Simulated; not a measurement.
Single-point calculation of Ti3Al

System: Ti3Al (P1, 4 atoms in the cell).
Method: DFT PBEsol, scalar-relativistic, plane waves, PAW, no spin polarisation.

The structure derives from a Materials Project entry. It belongs to a series of runs on one base structure; here: atom 1 moved 0.30 A. Figures and captions count atoms from 1; the log counts them from 0 in places.

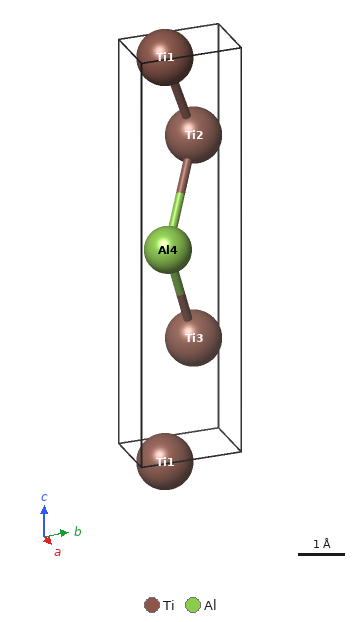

Figure 1. The input geometry (ball-and-stick view of the cell of the calculation, seen slightly off an axis; atoms are numbered from 1 in the order of the input). An atom can appear more than once, as a periodic image.

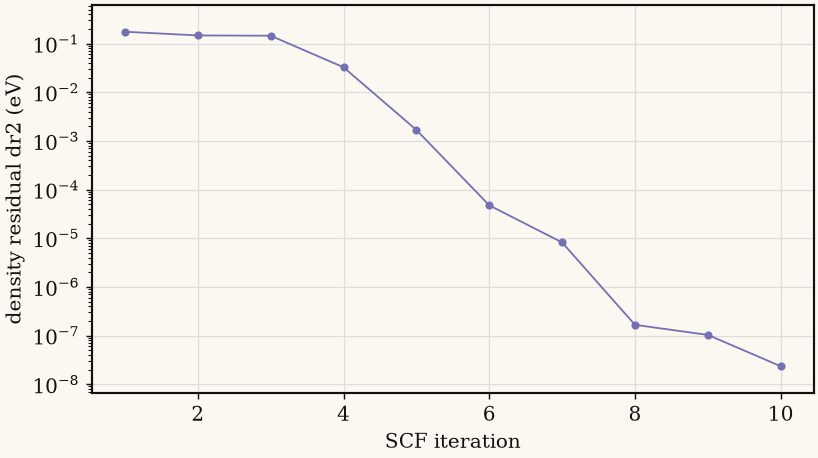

Figure 2. Convergence of the self-consistent field: density residual dr2 against the SCF iteration. The residual falls at every step.

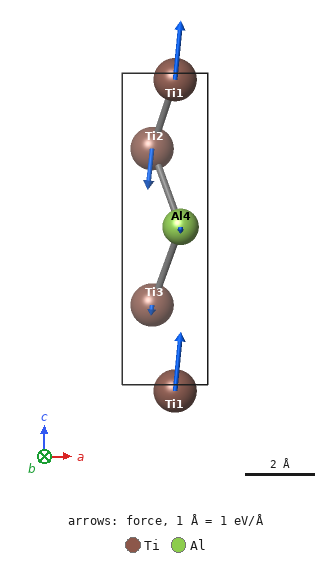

Figure 3. Forces on the atoms as blue arrows (ball-and-stick view of the cell of the calculation, along the b axis; atoms are numbered from 1 in the order of the input). The largest act on Ti1 (1.75 eV/Å); Ti2 (1.23 eV/Å). The geometry is not a stationary point of this energy.

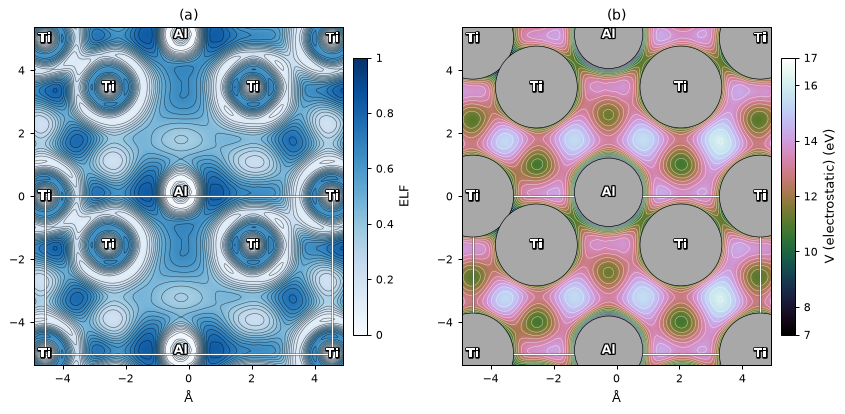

Figure 4. (a) ELF; (b) electrostatic potential (local pseudopotential plus Hartree) felt by an electron on the (110) plane of the conventional cell. Grey discs, where drawn, cover atomic cores. Ti–Ti (2.55 Å): the ELF is about 0.15 at the midpoint (no localised pair between them). Outside the cores the potential energy rises away from the atoms and is highest about 2.0 Å from the nearest atoms; outside the discs it spans about 8 eV, and its zero is arbitrary. In a PAW calculation such maps are meaningful between the atoms, not at the nuclei.

These pictures come from the run below.

Input file:
```yaml
crystal:
  lattice:
    - [2.8957824531, 0.0, 0.0]
    - [-1.4478912265, 2.5078211682, 0.0]
    - [0.0, 0.0, 9.1393541766]
  atoms:
    - { symbol: Ti, position: [0.6188365236, 0.3215668555, -0.0204698914] }
    - { symbol: Ti, position: [0.3492767143, 0.6705888259, 0.757999441] }
    - { symbol: Ti, position: [0.3492767143, 0.6705888259, 0.2556471532] }
    - { symbol: Al, position: [0.6826100477, 0.3372554926, 0.5068232971] }
basis:
  ecutwfc: 420
kpoints:
  mp_grid: { grid: [12, 12, 4] }
hamiltonian:
  xc: pbesol
scf:
  occupations: { method: gaussian, width: 0.15 }
output:
  forces: true
  stress: true
  eigenvalues: true
  write_density: true
  write_potential: true
  elf: true
  volumetric_format: npy
```

Run as:
```bash
dft run input.yaml --threads 2 --pin off --max-ram 5120MiB --backend cpu --events-out ev --progress --plain --runs-dir out
```

Log:
```
Engine: dft, x86_64-unknown-linux-gnu
Pseudopotentials: kind: paw
Pseudopotential: Ti, paw, valence charge 12, recommended cutoff 420 eV (normal), Ti.paw
Pseudopotential: Al, paw, valence charge 3, recommended cutoff 420 eV (normal), Al.paw
Functional definition: PBEsol
  exchange = pbesol_x
  correlation = pbesol_c
Crystal: 4 atoms, lattice volume = 66.371 Å³
Basis set: ecut = 420 eV, 1267 PW (Γ), exchange–correlation on 40×40×128 points (8 copies of the dense FFT grid, shifted against one another)
Bands: 24, of which v1, the nominal top of the filled ones, is band 20 counted from 1 (19 counted from 0)
Symmetry: 1 space group operations
Space group: P1 (ITA 1), of the structure as read, at distance tolerance 4.0e-5 Å
k-points: 292 of 576 (time reversal used)
Non-local potential: Ti, projectors of the file, l = 0: 3, l = 1: 2, l = 2: 3, l = 3: 1
Non-local potential: Al, projectors of the file, l = 0: 2, l = 1: 2, l = 2: 1
PAW form: soft (Blöchl's): semilocal exchange-correlation on the pseudo side does not see the compensation charge
PAW frozen core: Ti, regenerated for the run's functional, and the local potential with it (the file was generated under x = pbe(κ = 0.804, μ = 0.2195149727645171), c = pbe(β = 0.06672455060314922))
PAW frozen core: Al, regenerated for the run's functional, and the local potential with it (the file was generated under x = pbe(κ = 0.804, μ = 0.2195149727645171), c = pbe(β = 0.06672455060314922))
PAW one-centre angular grid: Ti, 590 points (default); XC on 64 Gauss nodes
PAW one-centre angular grid: Al, 110 points (default); XC on 64 Gauss nodes
Initial density: superposition of atomic densities (neutral atoms: chi_scale 0, normalization atom), corrected by the library's trained network
Initial wavefunctions: pseudopotential atomic-orbital guess
Functional: x = pbesol(κ = 0.804, μ = 0.12345679012345678), c = pbesol(β = 0.046)
SCF iter   1: F=—  HF=-7946.571302 eV  |F-HF|=—  |Δ(HF+E_count)|=         —  Δρ=1.05e-2  dr2=1.75e-1  ethr=1.77e-3  ⟨swp⟩=5.0  Hψ=29347  notcnv=0
preconditioner: auto → none  [metal: Δε(μ)=0.002 eV  Ē_g=3.038 eV  σ=0.150 eV  W_gap=0.01  n_scr=6 (ndim 8)  ℏωp=17.7 eV  f_vac=0.000  D(μ)=3.84/eV (n_scr^D=38)  sad-step TF]
SCF iter   2: F=—  HF=-7946.560697 eV  |F-HF|=—  |Δ(HF+E_count)|=   1.06e-2  Δρ=7.84e-3  dr2=1.47e-1  ethr=4.49e-4  ⟨swp⟩=1.1  Hψ=9382  notcnv=0
SCF iter   3: F=—  HF=-7946.559834 eV  |F-HF|=—  |Δ(HF+E_count)|=   8.64e-4  Δρ=4.08e-3  dr2=1.45e-1  ethr=3.76e-4  ⟨swp⟩=2.0  Hψ=8939  notcnv=0
SCF iter   4: F=—  HF=-7946.553358 eV  |F-HF|=—  |Δ(HF+E_count)|=   6.48e-3  Δρ=2.02e-3  dr2=3.26e-2  ethr=3.71e-4  ⟨swp⟩=1.7  Hψ=8636  notcnv=0
SCF iter   5: F=—  HF=-7946.551577 eV  |F-HF|=—  |Δ(HF+E_count)|=   1.78e-3  Δρ=6.47e-4  dr2=1.68e-3  ethr=8.36e-5  ⟨swp⟩=1.0  Hψ=8610  notcnv=0  defer=3
SCF iter   6: F=—  HF=-7946.551495 eV  |F-HF|=—  |Δ(HF+E_count)|=   8.17e-5  Δρ=1.71e-4  dr2=4.74e-5  ethr=4.31e-6  ⟨swp⟩=1.0  Hψ=7011  notcnv=0  defer=4
SCF iter   7: F=—  HF=-7946.551535 eV  |F-HF|=—  |Δ(HF+E_count)|=   3.97e-5  Δρ=5.50e-5  dr2=8.18e-6  ethr=1.22e-7  ⟨swp⟩=2.0  Hψ=8553  notcnv=0  defer=15
SCF iter   8: F=—  HF=-7946.551534 eV  |F-HF|=—  |Δ(HF+E_count)|=   3.82e-7  Δρ=1.74e-5  dr2=1.66e-7  ethr=2.10e-8  ⟨swp⟩=1.0  Hψ=7006  notcnv=0  defer=15
SCF iter   9: F=—  HF=-7946.551534 eV  |F-HF|=—  |Δ(HF+E_count)|=   1.01e-9  Δρ=7.27e-6  dr2=1.03e-7  ethr=2.56e-10  ⟨swp⟩=7.3  Hψ=36350  notcnv=0
SCF iter  10: F=-7946.551534 eV  HF=-7946.551534 eV  |F-HF|=2.14e-8  |Δ(HF+E_count)|=   2.69e-9  Δρ=2.92e-6  dr2=2.34e-8  ethr=2.56e-10  ⟨swp⟩=6.4  Hψ=34008  notcnv=0
SCF 1 converged in 10 iterations: F = -7946.551534 eV  dr2 = 2.34e-8
  greatest PAW one-centre occupation: 0.999 electrons in one spin orbital (limit 2), on the Ti atom at site 0 (counted from 0), in its partial waves of l = 0
SCF converged after 10 iterations
Free energy (F): -7946.551534 eV
Harris-Foulkes:  -7946.551534 eV  (|F-HF|=2.14e-8)
Internal energy: -7946.506152 eV  (E = F + TS)
E sigma→0 (E₀):  -7946.528843 eV
Entropy (-TS):   -0.045383 eV (-11.346 meV/atom)
Fermi energy:    12.123934 eV
--- Per-component energies (eV) ---
  E_band       = -482.605913
  E_kinetic    = 842.926941
  E_local      = -3547.869639  (includes V_loc(G=0)·N_el)
  E_nonlocal   = 38.877748
  E_hartree    = 1547.186574
  E_xc         = -330.577032
  E_vxc        = -395.084013  (∫ρ·V_xc dr)
  E_paw        = -3522.727244  (= ΣΔE_a)
  E_vpaw       = -515.833799  (= ΣTr[D̂ρ^β])
  E_aug_tail   = 0.000330  (compensation charges beyond the density's cutoff)
  E_ewald      = -2974.761120
  E_core_change = 0.437292  (= ΣΔE_core)
  E_smearing   = -0.045383  (= −TS)
  E_closure    = -0.000000  (closes the sum)
  Σ components = -7946.551534   (vs F -7946.551534, Δ=0.00e0)
--- Forces (eV/Å), atoms counted from 1 ---
  atom   1  Ti     0.17601884     0.02934204     1.73737391
  atom   2  Ti    -0.13800767    -0.02044072    -1.21802450
  atom   3  Ti    -0.03632456    -0.00480987    -0.31726772
  atom   4  Al    -0.00168693    -0.00409151    -0.20212863
  max |Σ_I F_I| component: 4.69e-5 eV/Å
--- Stress (GPa, compression-positive) ---
       -0.085618      -1.249782       0.354562
       -1.249782       0.404117       0.083326
        0.354562       0.083326       3.747223
  P = ⅓ Tr σ = 1.3552 GPa (13.552 kbar)
--- Band table (eV; the first three rows and the last of 292) ---
  k-point 0: bands = ["-44.2661", "-44.2193", "-44.0129", "-20.9656", "-20.6547", "-20.3146", "-20.3015", "-20.2741", "-20.2292", "-20.1907", "-20.1186", "-20.0639", "3.5954", "7.0830", "7.3104", "9.5428", "11.3647", "12.1264", "12.8457", "12.8929", "12.9528", "13.0075", "13.2939", "13.3665"]
  k-point 1: bands = ["-44.2661", "-44.2194", "-44.0129", "-20.9660", "-20.6539", "-20.3146", "-20.3015", "-20.2741", "-20.2292", "-20.1911", "-20.1186", "-20.0639", "3.6156", "6.5811", "8.0221", "9.3968", "11.1634", "12.1711", "12.8465", "12.8966", "12.9470", "13.0038", "13.2937", "13.3686"]
  k-point 2: bands = ["-44.2661", "-44.2194", "-44.0129", "-20.9665", "-20.6530", "-20.3146", "-20.3015", "-20.2741", "-20.2292", "-20.1914", "-20.1186", "-20.0639", "3.6366", "6.3555", "8.7101", "8.9952", "10.9823", "12.2003", "12.8473", "12.9004", "12.9411", "13.0004", "13.2935", "13.3707"]
  k-point 291: bands = ["-44.1733", "-44.0626", "-43.9987", "-20.9564", "-20.8940", "-20.8097", "-20.5753", "-20.4405", "-20.4094", "-20.3039", "-20.2941", "-20.1790", "8.6305", "8.7580", "9.6683", "10.0746", "10.6845", "10.8857", "11.3120", "12.1423", "12.8338", "12.9333", "13.3757", "14.1372"]
```

Summary:

| quantity | value |
| --- | --- |
| outcome | converged |
| space group (tolerance 0.01 Å) | P1 (1) |
| electrons treated | 39 |
| free energy | −7946.5515 eV |
| Fermi energy | 12.124 eV |
| gap on the k-point mesh | none (metallic) |
| pressure | 1.36 GPa |
| largest force (length of the vector) | 1.747 eV/Å |
| hardware | 2 threads of Intel Xeon @ 2.50GHz (Skylake/Cascade Lake), 32 GiB of memory available, shared host |
| wall time | 45 s (CPU time 88 s) |
| peak memory | 0.69 GiB |
